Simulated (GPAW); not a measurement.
```
CELL_PARAMETERS angstrom
2.52210 0.00000 0.00000
-1.26105 2.18420 0.00000
0.00000 0.00000 4.11860
ATOMIC_POSITIONS crystal
C 0.66667 0.33333 0.93750
C 0.33333 0.66667 0.43750
C 0.66667 0.33333 0.56250
C 0.33333 0.66667 0.06250
```

Space group P6₃/mmc; computed pressure about −4 GPa in this cell.

Level of theory: Kohn-Sham DFT of a periodic cell, PBEsol, PAW data sets made by gpaw-setup for the functional in GPAW.

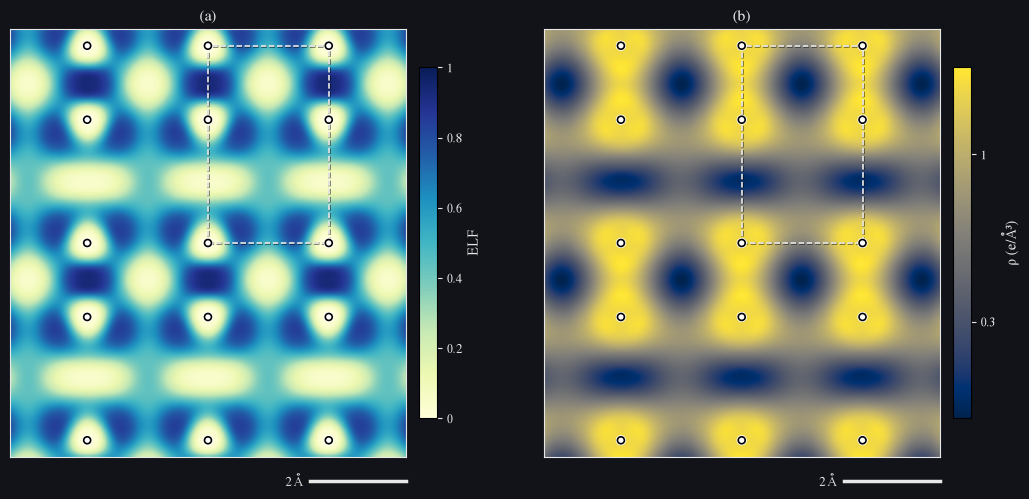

C. (a) electron localisation function; (b) valence pseudo-density on the (010) plane of the conventional cell. Circles mark the nuclei in the plane (C).

Core electrons are frozen (PAW), and the valence fields are smoothed inside the atomic spheres.

Question: Interpret the plot.

Answer:
- The section cuts through C sites.
- Atoms just off the plane (C, 0.7 Å away) can leave unmarked features too.
- C–C (1.54 Å): ρ at the midpoint is about 1.6 e/Å³; the ELF peaks at about 0.95 between the atoms: localised, covalent bonding.
- Between the atoms the lowest density in this plane is 0.15 e/Å³.

Question: Does the calculation give a band gap?

Answer: It is gapped, with a Kohn–Sham gap of 3.1 eV on the k-point mesh (the band edges may lie off the mesh, which would make the gap smaller).

The PBEsol single point behind this (4 atoms in its input) needed 48 s on one thread of Arm Neoverse V1. The host was shared with other jobs, which can slow a run.
